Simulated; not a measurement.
# Charge states of V_O in Li₂O

An O vacancy (V_O) in Li₂O (Fm3̄m), in a supercell of 81 atoms. The energies are r²SCAN results of an electronic-structure code, at geometries from PBEsol. Zero on the horizontal axis is the valence edge.

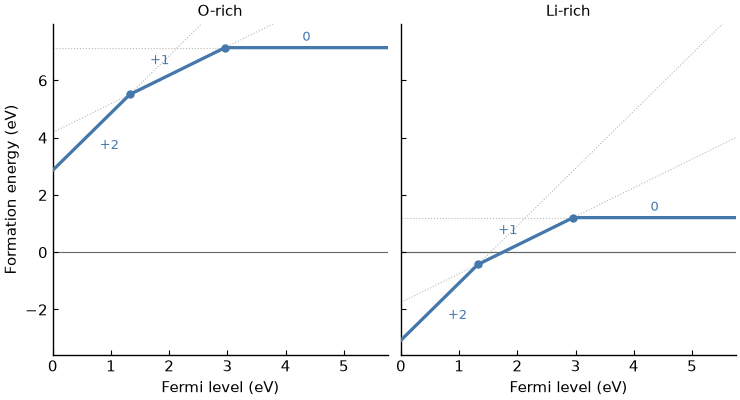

As the Fermi level rises through the gap, the lowest state goes +2 → +1 → 0. The transition levels are ε(+2/+1) = 1.32 eV and ε(+1/0) = 2.96 eV, counted from the valence edge. Going from O-rich to Li-rich conditions lowers all formation energies by 5.94 eV and leaves the transition levels where they are. Dotted lines continue the other charge states. Under Li-rich conditions the energy falls below zero for some positions of the Fermi level, where the crystal would take up the defect by itself. Each limit is set by that element alone; where another compound of these elements is stable, the true range is narrower. Charge states from +2 to −1 were run. In charge state −1 carriers would sit in a band of the host, so it is left out. The corrections for finite cell size reach 1.03 eV. The gap is 5.75 eV in r²SCAN, as a rule still less than the measured one.

Values given without a source come from calculations.

Wall times in the study that this comes from, which may hold more runs than are used here, all on 4 threads of Arm Neoverse V1, shared host:

| run | level | formula | atoms | charge | k-mesh | cutoff | wall time |
| --- | --- | --- | --- | --- | --- | --- | --- |
| SCF and fields at the nuclei | r2SCAN, spin-polarised | Li27O13 | 80 | -1 | 1×1×1 | 500 eV | 95 s |
| SCF | r2SCAN | Li27O13 | 80 | 0 | 1×1×1 | 500 eV | 26 s |
| SCF and fields at the nuclei | r2SCAN, spin-polarised | Li27O13 | 80 | +1 | 1×1×1 | 500 eV | 82 s |
| SCF | r2SCAN | Li27O13 | 80 | +2 | 1×1×1 | 500 eV | 27 s |
| SCF and bands | r2SCAN | Li2O | 3 | 0 | 3×3×3 | 500 eV | 1.4 s |
| place-levels (post-processing) | r2SCAN | Li27O13 | 80 | 0 | – | – | 0.29 s |

Each time is that of one step. Some steps read the files of earlier runs, which need not all be listed here.
